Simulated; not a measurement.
# CH₈BNSi: one molecule under many settings

How do the results and run time of CH₈BNSi respond when the settings are drawn wide?

Computed with an electronic-structure code, Gaussian basis. Level: the settings change from run to run.

### Step 1. The geometry

The structure was relaxed beforehand with PBE0-D4 in a triple-zeta def2 set.

SMILES `B[SiH2]CN`, 12 atoms, charge 0, spin multiplicity 1.

Atoms are counted from 1 here; the program's logs count them from 0.

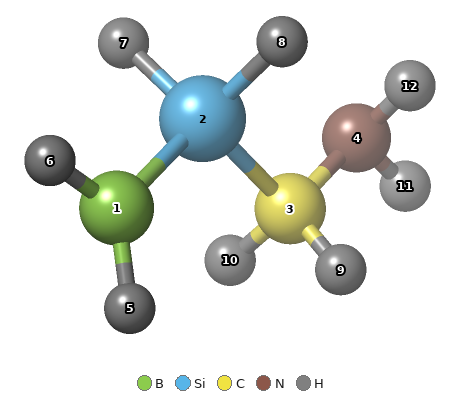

The structure; boron green, silicon blue, carbon yellow, nitrogen brown, hydrogen grey; atoms are numbered from 1 in the order of the file.

### Step 2. wB97X-V/aug-cc-pVDZ

This run has charge +1, multiplicity 2, density fitting with cc-pVTZ-jkfit, finite nuclei.

in.yaml reads:

```yaml
crystal:
  periodic: [false, false, false]
  atoms:
    - {symbol: B, position_ang: [-0.945068, 2.181468, 0.010142]}
    - {symbol: Si, position_ang: [-0.595317, 0.281954, 0.563051]}
    - {symbol: C, position_ang: [0.822019, -0.553798, -0.360803]}
    - {symbol: N, position_ang: [0.953428, -1.953350, 0.020619]}
    - {symbol: H, position_ang: [-0.415382, 2.697857, -0.931106]}
    - {symbol: H, position_ang: [-1.734095, 2.844401, 0.618455]}
    - {symbol: H, position_ang: [-0.375552, 0.194773, 2.035422]}
    - {symbol: H, position_ang: [-1.856898, -0.474036, 0.270669]}
    - {symbol: H, position_ang: [0.683536, -0.377637, -1.440660]}
    - {symbol: H, position_ang: [1.741683, -0.025191, -0.084748]}
    - {symbol: H, position_ang: [1.697395, -2.408031, -0.493957]}
    - {symbol: H, position_ang: [0.101251, -2.463511, -0.172783]}
basis:
  gaussian: {orbitals: aug-cc-pVDZ, fitting: {mean_field: cc-pVTZ-jkfit}, nuclear_model: gaussian}
total_charge: 1
magnetization: {spin_polarized: true, initial_magnetization: 1}
hamiltonian: {xc: {name: wB97X-V}}
```

On the command line:

```sh
> dft run in.yaml --threads 2 --pin off --events-out ev --progress --plain --max-ram 4352MiB
```

What it wrote:

```text
Functional definition: wB97X-V
  name "wB97X-V"
  cite "Mardirossian & Head-Gordon, Phys. Chem. Chem. Phys. 16, 9904 (2014) doi:10.1039/C3CP54374A"
  cite "Becke, J. Chem. Phys. 107, 8554 (1997) doi:10.1063/1.475007"
  cite "Vydrov & Van Voorhis, J. Chem. Phys. 133, 244103 (2010) doi:10.1063/1.3521275"
  parameter omega = 0.3/bohr
  parameter cx = 0.167
  parameter cx1 = 0.603
  parameter cx2 = 1.194
  parameter css0 = 0.556
  parameter css1 = -0.257
  parameter cos0 = 1.219
  parameter cos1 = -1.850
  parameter b = 6.0
  parameter c = 0.01
  exchange = spin_sum(e_x_unif_sr(omega)*poly(b97_u_x, 1 - cx, cx1, cx2)) + cx*exact_x_sr(omega) + exact_x_lr(omega)
  correlation = spin_sum(e_c_pw_same_spin*poly(b97_u_same, css0, css1))
      + integral(e_c_pw_opposite_spin*poly(b97_u_opposite, cos0, cos1)) + vv10(b, c)
598 factors; integrals over basis functions are off by at most 2.4e-1 eV
598 factors; integrals over basis functions are off by at most 4.9e-3 eV
mean field evaluation 1: about -11186.9265 eV, gradient 4.8e1 eV
mean field evaluation 2: about -11149.7108 eV, gradient 7.9e1 eV
mean field evaluation 4: about -11196.9623 eV, gradient 9.3e0 eV
mean field evaluation 8: about -11197.8917 eV, gradient 2.0e0 eV
mean field evaluation 16: about -11198.7557 eV, gradient 4.4e-1 eV
mean field -11198.77630371 eV, -411.5474383579 hartree, gradient 1.5e-5 eV, S^2 0.754879; 2 other end points of the search recorded, 0 dependent functions left out
reference -11198.77630098 eV, -411.5474382578 hartree; 20, 19 occupied and 148, 149 virtual orbitals, 598 factors
Total energy: -11198.77630098 eV, -411.5474382578 hartree
```

It took 26 s on 2 threads of Arm Neoverse V1, shared host; peak memory 0.61 GiB.

⟨S²⟩ 0.755.

### Step 3. revPBE/pcseg-2

Options: D3(BJ) dispersion, high accuracy.

Changes to in.yaml since step 2:

```diff
@@ -16,5 +16,4 @@
 basis:
-  gaussian: {orbitals: aug-cc-pVDZ, fitting: {mean_field: cc-pVTZ-jkfit}, nuclear_model: gaussian}
-total_charge: 1
-magnetization: {spin_polarized: true, initial_magnetization: 1}
-hamiltonian: {xc: {name: wB97X-V}}
+  gaussian: {orbitals: pcseg-2}
+hamiltonian: {xc: {name: revPBE}, dispersion: d3bj}
+accuracy: high
```

The command is unchanged.

What it wrote:

```text
Functional definition: revPBE
  name "revPBE"
  cite "Zhang & Yang, Phys. Rev. Lett. 80, 890 (1998) doi:10.1103/PhysRevLett.80.890"
  cite "Perdew, Burke & Ernzerhof, Phys. Rev. Lett. 77, 3865 (1996) doi:10.1103/PhysRevLett.77.3865"
  parameter kappa = 1.245
  parameter beta = 0.06672455060314922
  exchange = pbe_x(kappa = kappa, mu = beta*pi^2/3)
  correlation = pbe_c(beta = beta)
4385 factors; integrals over basis functions are off by at most 2.6e-8 eV
mean field evaluation 1: about -11196.8602 eV, gradient 7.3e1 eV
mean field evaluation 2: about -11122.6396 eV, gradient 1.5e2 eV
mean field evaluation 4: about -11208.5638 eV, gradient 1.2e1 eV
mean field evaluation 8: about -11208.9919 eV, gradient 6.3e-1 eV
mean field evaluation 16: about -11208.9771 eV, gradient 2.5e-4 eV
mean field -11208.97707912 eV, -411.9223099403 hartree, gradient 4.1e-8 eV, S^2 0.000000; 0 other end points of the search recorded, 0 dependent functions left out
reference -11208.97708576 eV, -411.9223101840 hartree; 20, 20 occupied and 216, 216 virtual orbitals, 4385 factors
Total energy: -11209.54262697 eV, -411.9430934404 hartree
```

Run time: 21 s. Hardware: 2 threads of Arm Neoverse V1, shared host; peak memory 1.4 GiB.

### Step 4. r2SCAN/6-31++G**

This run has density fitting with def2-universal-jkfit, rVV10 dispersion, relativity set to scalar.

Changes to in.yaml since step 3:

```diff
@@ -16,4 +16,4 @@
 basis:
-  gaussian: {orbitals: pcseg-2}
-hamiltonian: {xc: {name: revPBE}, dispersion: d3bj}
-accuracy: high
+  gaussian: {orbitals: "6-31++G**", fitting: {mean_field: def2-universal-jkfit}}
+hamiltonian: {xc: {name: r2SCAN}, dispersion: rvv10, pseudopotentials: {relativity: scalar}}
+output: {forces: true}
```

Same command.

What it wrote:

```text
Functional definition: r2SCAN+rVV10
  name "r2SCAN+rVV10"
  cite "Furness, Kaplan, Ning, Perdew & Sun, J. Phys. Chem. Lett. 11, 8208 (2020) doi:10.1021/acs.jpclett.0c02405"
  cite "Furness, Kaplan, Ning, Perdew & Sun, J. Phys. Chem. Lett. 11, 9248 (2020) doi:10.1021/acs.jpclett.0c03077"
  cite "Vydrov & Van Voorhis, J. Chem. Phys. 133, 244103 (2010) doi:10.1063/1.3521275"
  cite "Sabatini, Gorni & de Gironcoli, Phys. Rev. B 87, 041108(R) (2013) doi:10.1103/PhysRevB.87.041108"
  cite "Ning et al., Phys. Rev. B 106, 075422 (2022) doi:10.1103/PhysRevB.106.075422"
  parent "r2scan"
  parameter k0 = 0.174
  parameter k1 = 0.065
  parameter a1 = 4.9479
  exchange = r2scan_x(k0 = k0, k1 = k1, a1 = a1)
  correlation = r2scan_c + rvv10(11.95, 0.0093)
499 factors; integrals over basis functions are off by at most 3.3e-1 eV
mean field evaluation 1: about -11210.3564 eV, gradient 6.8e1 eV
mean field evaluation 2: about -11148.5875 eV, gradient 1.3e2 eV
mean field evaluation 4: about -11220.8670 eV, gradient 1.1e1 eV
mean field evaluation 8: about -11221.2696 eV, gradient 8.4e-2 eV
mean field evaluation 16: about -11221.2734 eV, gradient 1.3e-5 eV
mean field -11221.27338153 eV, -412.3741907190 hartree, gradient 1.4e-5 eV, S^2 0.000000; 0 other end points of the search recorded, 0 dependent functions left out
the calculation of the forces begins
reference -11221.27342372 eV, -412.3741922693 hartree; 20, 20 occupied and 108, 108 virtual orbitals, 499 factors
Total energy: -11221.27342372 eV, -412.3741922693 hartree
Relativity: scalar
Atom 0 at    -0.945068     2.181468     0.010142 Å, force    -0.009498     0.000023    -0.003816 eV/Å
Atom 1 at    -0.595317     0.281954     0.563051 Å, force    -0.110980     0.098851     0.094528 eV/Å
Atom 2 at     0.822019    -0.553798    -0.360803 Å, force     0.004876     0.160932    -0.062872 eV/Å
Atom 3 at     0.953428    -1.953350     0.020619 Å, force     0.057255    -0.123552     0.213158 eV/Å
Atom 4 at    -0.415382     2.697857    -0.931106 Å, force     0.023617     0.020246    -0.035571 eV/Å
Atom 5 at    -1.734095     2.844401     0.618455 Å, force    -0.025538     0.025009     0.021023 eV/Å
Atom 6 at    -0.375552     0.194773     2.035422 Å, force    -0.005463    -0.022079     0.021068 eV/Å
Atom 7 at    -1.856898    -0.474036     0.270669 Å, force    -0.009082    -0.024328    -0.000168 eV/Å
Atom 8 at     0.683536    -0.377637    -1.440660 Å, force    -0.016095     0.030549    -0.147676 eV/Å
Atom 9 at     1.741683    -0.025191    -0.084748 Å, force     0.101182     0.025940     0.022068 eV/Å
Atom 10 at     1.697395    -2.408031    -0.493957 Å, force     0.136307    -0.087590    -0.085632 eV/Å
Atom 11 at     0.101251    -2.463511    -0.172783 Å, force    -0.146582    -0.104002    -0.036110 eV/Å
Dipole moment:     0.056066    -0.011710    -0.332735 e Å
```

Run time: 7 s. Hardware: 2 threads of Arm Neoverse V1, shared host.

Largest force 0.253 eV/Å, dipole 1.62 D.

### Step 5. PBE/def2-TZVPP

Set apart from the defaults: atoms shaken by 0.15 Å, D3(BJ) with three-body dispersion.

in.yaml reads:

```yaml
crystal:
  periodic: [false, false, false]
  atoms:
    - {symbol: B, position_ang: [-0.942642, 2.054029, 0.214375]}
    - {symbol: Si, position_ang: [-0.730747, 0.426577, 0.309166]}
    - {symbol: C, position_ang: [0.867826, -0.531265, -0.252146]}
    - {symbol: N, position_ang: [0.651867, -2.026226, -0.145762]}
    - {symbol: H, position_ang: [-0.468675, 2.753547, -0.769084]}
    - {symbol: H, position_ang: [-1.726092, 2.720393, 0.739475]}
    - {symbol: H, position_ang: [-0.627132, 0.294054, 2.192589]}
    - {symbol: H, position_ang: [-1.789150, -0.419848, 0.247891]}
    - {symbol: H, position_ang: [0.778722, -0.418485, -1.511776]}
    - {symbol: H, position_ang: [1.767794, -0.129157, 0.042940]}
    - {symbol: H, position_ang: [1.747930, -2.389173, -0.469080]}
    - {symbol: H, position_ang: [0.181092, -2.351001, -0.342169]}
basis:
  gaussian: {orbitals: def2-TZVPP}
hamiltonian: {xc: {name: PBE}, dispersion: d3bjatm}
```

Launched as before.

What it wrote:

```text
Functional definition: PBE
  name "PBE"
  cite "Perdew, Burke & Ernzerhof, Phys. Rev. Lett. 77, 3865 (1996) doi:10.1103/PhysRevLett.77.3865"
  parent pbe
  parameter kappa = 0.804
  parameter beta = 0.06672455060314922
  exchange = pbe_x(kappa = kappa, mu = beta*pi^2/3)
  correlation = pbe_c(beta = beta)
1264 factors; their error is unknown
mean field evaluation 1: about -11167.9705 eV, gradient 9.7e1 eV
mean field evaluation 2: about -11090.1510 eV, gradient 1.6e2 eV
mean field evaluation 4: about -11186.7057 eV, gradient 2.1e1 eV
mean field evaluation 8: about -11188.0670 eV, gradient 3.5e-1 eV
mean field evaluation 16: about -11188.0321 eV, gradient 1.1e-3 eV
mean field -11188.03206231 eV, -411.1525947693 hartree, gradient 6.0e-5 eV, S^2 0.000000; 1 other end points of the search recorded, 0 dependent functions left out
reference -11188.03210990 eV, -411.1525965183 hartree; 20, 20 occupied and 227, 227 virtual orbitals, 1264 factors
Total energy: -11188.27964632 eV, -411.1616933139 hartree
```

Wall time 3.9 s (2 threads of Arm Neoverse V1, shared host); peak memory 0.28 GiB.

### Step 6. RPBE/def2-mTZVP

This run has multiplicity 3, restricted open-shell orbitals.

in.yaml reads:

```yaml
crystal:
  periodic: [false, false, false]
  atoms:
    - {symbol: B, position_ang: [-0.945068, 2.181468, 0.010142]}
    - {symbol: Si, position_ang: [-0.595317, 0.281954, 0.563051]}
    - {symbol: C, position_ang: [0.822019, -0.553798, -0.360803]}
    - {symbol: N, position_ang: [0.953428, -1.953350, 0.020619]}
    - {symbol: H, position_ang: [-0.415382, 2.697857, -0.931106]}
    - {symbol: H, position_ang: [-1.734095, 2.844401, 0.618455]}
    - {symbol: H, position_ang: [-0.375552, 0.194773, 2.035422]}
    - {symbol: H, position_ang: [-1.856898, -0.474036, 0.270669]}
    - {symbol: H, position_ang: [0.683536, -0.377637, -1.440660]}
    - {symbol: H, position_ang: [1.741683, -0.025191, -0.084748]}
    - {symbol: H, position_ang: [1.697395, -2.408031, -0.493957]}
    - {symbol: H, position_ang: [0.101251, -2.463511, -0.172783]}
basis:
  gaussian: {orbitals: def2-mTZVP}
magnetization: {spin_polarized: false, initial_magnetization: 2}
hamiltonian: {xc: {name: RPBE}}
```

Same command.

What it wrote:

```text
Functional definition: RPBE
  name "RPBE"
  cite "Hammer, Hansen & Nørskov, Phys. Rev. B 59, 7413 (1999) doi:10.1103/PhysRevB.59.7413"
  cite "Perdew, Burke & Ernzerhof, Phys. Rev. Lett. 77, 3865 (1996) doi:10.1103/PhysRevLett.77.3865"
  parameter kappa = 0.804
  parameter beta = 0.06672455060314922
  exchange = rpbe_x(kappa = kappa, mu = beta*pi^2/3)
  correlation = pbe_c(beta = beta)
1062 factors; their error is unknown
mean field evaluation 1: about -11195.1824 eV, gradient 7.1e1 eV
mean field evaluation 2: about -11155.9799 eV, gradient 1.3e2 eV
mean field evaluation 4: about -11201.0091 eV, gradient 3.4e1 eV
mean field evaluation 8: about -11206.9684 eV, gradient 7.9e0 eV
mean field evaluation 16: about -11207.2400 eV, gradient 8.8e-1 eV
mean field evaluation 32: about -11207.0003 eV, gradient 2.0e-1 eV
mean field evaluation 64: about -11205.3295 eV, gradient 6.3e0 eV
mean field -11207.21299734 eV, -411.8574811305 hartree, gradient 1.7e-5 eV, S^2 2.000000; 4 other end points of the search recorded, 0 dependent functions left out
reference -11207.21304896 eV, -411.8574830273 hartree; 21, 19 occupied and 82, 84 virtual orbitals, 1062 factors
Total energy: -11207.21304896 eV, -411.8574830273 hartree
```

It took 8.5 s on 2 threads of Arm Neoverse V1, shared host.

### Step 7. wB97X/def2-SVP

Set apart from the defaults: charge +1, multiplicity 2, restricted open-shell orbitals, atoms shaken by 0.03 Å.

in.yaml reads:

```yaml
crystal:
  periodic: [false, false, false]
  atoms:
    - {symbol: B, position_ang: [-0.952327, 2.198740, -0.011855]}
    - {symbol: Si, position_ang: [-0.624986, 0.228773, 0.594419]}
    - {symbol: C, position_ang: [0.801985, -0.570415, -0.342108]}
    - {symbol: N, position_ang: [0.961510, -1.971648, 0.023933]}
    - {symbol: H, position_ang: [-0.388951, 2.694541, -0.908826]}
    - {symbol: H, position_ang: [-1.722893, 2.882301, 0.634099]}
    - {symbol: H, position_ang: [-0.381744, 0.189299, 2.006597]}
    - {symbol: H, position_ang: [-1.856938, -0.488229, 0.283527]}
    - {symbol: H, position_ang: [0.688988, -0.381333, -1.393655]}
    - {symbol: H, position_ang: [1.761186, -0.018768, -0.091579]}
    - {symbol: H, position_ang: [1.727186, -2.452042, -0.486757]}
    - {symbol: H, position_ang: [0.059438, -2.462104, -0.171606]}
basis:
  gaussian: {orbitals: def2-SVP}
total_charge: 1
magnetization: {spin_polarized: false, initial_magnetization: 1}
hamiltonian: {xc: {name: wB97X}}
```

Same command.

What it wrote:

```text
Functional definition: wB97X
  name "wB97X"
  cite "Chai & Head-Gordon, J. Chem. Phys. 128, 084106 (2008) doi:10.1063/1.2834918"
  cite "Becke, J. Chem. Phys. 107, 8554 (1997) doi:10.1063/1.475007"
  parameter omega = 0.3/bohr
  parameter cx = 0.157706
  parameter cx1 = 0.726479
  parameter cx2 = 1.04760
  parameter cx3 = -5.70635
  parameter cx4 = 13.2794
  parameter css1 = -4.33879
  parameter css2 = 18.2308
  parameter css3 = -31.7430
  parameter css4 = 17.2901
  parameter cos1 = 2.37031
  parameter cos2 = -11.3995
  parameter cos3 = 6.58405
  parameter cos4 = -3.78132
  # The coefficients of nought are those of the uniform gas.
  exchange = spin_sum(e_x_unif_sr(omega)*poly(b97_u_x, 1 - cx, cx1, cx2, cx3, cx4)) + cx*exact_x_sr(omega)
      + exact_x_lr(omega)
  correlation = spin_sum(e_c_pw_same_spin*poly(b97_u_same, 1, css1, css2, css3, css4))
      + integral(e_c_pw_opposite_spin*poly(b97_u_opposite, 1, cos1, cos2, cos3, cos4))
1144 factors; their error is unknown
338 factors; integrals over basis functions are off by at most 1.0e-5 eV
mean field evaluation 1: about -11185.6501 eV, gradient 5.7e1 eV
mean field evaluation 2: about -11148.3330 eV, gradient 1.0e2 eV
mean field evaluation 4: about -11193.1408 eV, gradient 2.1e1 eV
mean field evaluation 8: about -11194.6210 eV, gradient 1.0e0 eV
mean field evaluation 16: about -11194.6269 eV, gradient 7.5e-3 eV
mean field evaluation 32: about -11188.2061 eV, gradient 4.6e1 eV
mean field -11194.62686196 eV, -411.3949491864 hartree, gradient 7.8e-5 eV, S^2 0.750000; 4 other end points of the search recorded, 0 dependent functions left out
reference -11194.62683010 eV, -411.3949480157 hartree; 20, 19 occupied and 80, 81 virtual orbitals, 1144 factors
Total energy: -11194.62683010 eV, -411.3949480157 hartree
```

Run time: 11 s. Hardware: 2 threads of Arm Neoverse V1, shared host; peak memory 0.4 GiB.

### Step 8. RPA/def2-TZVP

in.yaml reads:

```yaml
crystal:
  periodic: [false, false, false]
  atoms:
    - {symbol: B, position_ang: [-0.945068, 2.181468, 0.010142]}
    - {symbol: Si, position_ang: [-0.595317, 0.281954, 0.563051]}
    - {symbol: C, position_ang: [0.822019, -0.553798, -0.360803]}
    - {symbol: N, position_ang: [0.953428, -1.953350, 0.020619]}
    - {symbol: H, position_ang: [-0.415382, 2.697857, -0.931106]}
    - {symbol: H, position_ang: [-1.734095, 2.844401, 0.618455]}
    - {symbol: H, position_ang: [-0.375552, 0.194773, 2.035422]}
    - {symbol: H, position_ang: [-1.856898, -0.474036, 0.270669]}
    - {symbol: H, position_ang: [0.683536, -0.377637, -1.440660]}
    - {symbol: H, position_ang: [1.741683, -0.025191, -0.084748]}
    - {symbol: H, position_ang: [1.697395, -2.408031, -0.493957]}
    - {symbol: H, position_ang: [0.101251, -2.463511, -0.172783]}
basis:
  gaussian: {orbitals: def2-TZVP}
hamiltonian: {xc: {name: HF}}
correlation: {method: rpa}
```

Launched as before.

What it wrote:

```text
Functional definition: HF
  name "HF"
  cite "Fock, Z. Phys. 61, 126 (1930) doi:10.1007/BF01340294"
  parent pbe
  exchange = exact_x
  correlation = 0
1211 factors; integrals over basis functions are off by at most 1.2e-3 eV
mean field evaluation 1: about -11169.5212 eV, gradient 3.4e1 eV
mean field evaluation 2: about -11169.6681 eV, gradient 3.4e1 eV
mean field evaluation 4: about -11172.8876 eV, gradient 3.9e0 eV
mean field evaluation 8: about -11172.9493 eV, gradient 2.1e-1 eV
mean field -11172.94952736 eV, -410.5983218332 hartree, gradient 1.0e-6 eV, S^2 0.000000; 0 other end points of the search recorded, 0 dependent functions left out
8 core orbitals not correlated: weight in the atoms' cores, before any rotation towards them, 1.000 or more for the frozen orbitals, at most 0.000 for the correlated occupied ones
reference -11172.94952736 eV, -410.5983218332 hartree; 12, 12 occupied and 158, 158 virtual orbitals, 1211 factors
Total energy: -11193.35214707 eV, -411.3481042783 hartree
```

Run time: 3 s. Hardware: 2 threads of Arm Neoverse V1, shared host; peak memory 0.35 GiB.

### Step 9. All runs side by side

| level | charge | multiplicity | geometry | functions | energy (eV) | time |
| --- | --- | --- | --- | --- | --- | --- |
| wB97X-V/aug-cc-pVDZ | 1 | 2 | relaxed | 168 | -11198.776 | 26 s |
| revPBE/pcseg-2 | 0 | 1 | relaxed | 236 | -11209.543 | 21 s |
| r2SCAN/6-31++G** | 0 | 1 | relaxed | 128 | -11221.273 | 7 s |
| PBE/def2-TZVPP | 0 | 1 | shaken | 247 | -11188.280 | 3.9 s |
| RPBE/def2-mTZVP | 0 | 3 | relaxed | 103 | -11207.213 | 8.5 s |
| wB97X/def2-SVP | 1 | 2 | shaken | 100 | -11194.627 | 11 s |
| RPA/def2-TZVP | 0 | 1 | relaxed | 178 | -11193.352 | 3 s |

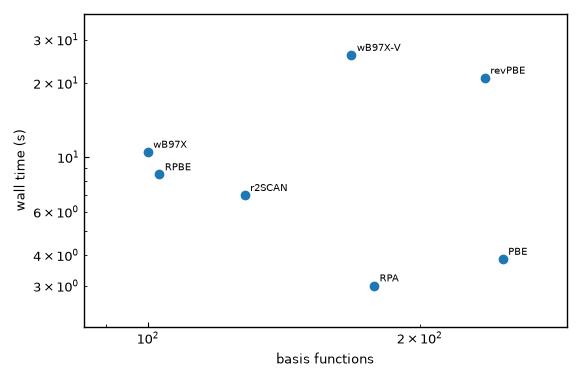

Wall time against the number of basis functions (shared host).

### Step 10. Results

| quantity | value |
| --- | --- |
| runs | 7 |
| quickest | RPA/def2-TZVP, 3 s |
| slowest | wB97X-V/aug-cc-pVDZ, 26 s |
| spread of total energies, same state and geometry | 27.9 eV |

**Reading.** Run time spans a factor of 9, from RPA/def2-TZVP to wB97X-V/aug-cc-pVDZ. The jobs differ in tasks and options as well as level. Total energies at one charge and spin differ by 28 eV between levels, so only differences within one level mean anything. Some of these runs are scalar-relativistic and others not, which shifts the totals of all-electron atoms past neon by eV; core potentials, where a basis has them, take the core out of the total altogether. At the PBE0-D4/def2-TZVP geometry and in the same state, runs without warnings or point charges leave forces up to 0.25 eV/Å (r2SCAN/6-31++G**).
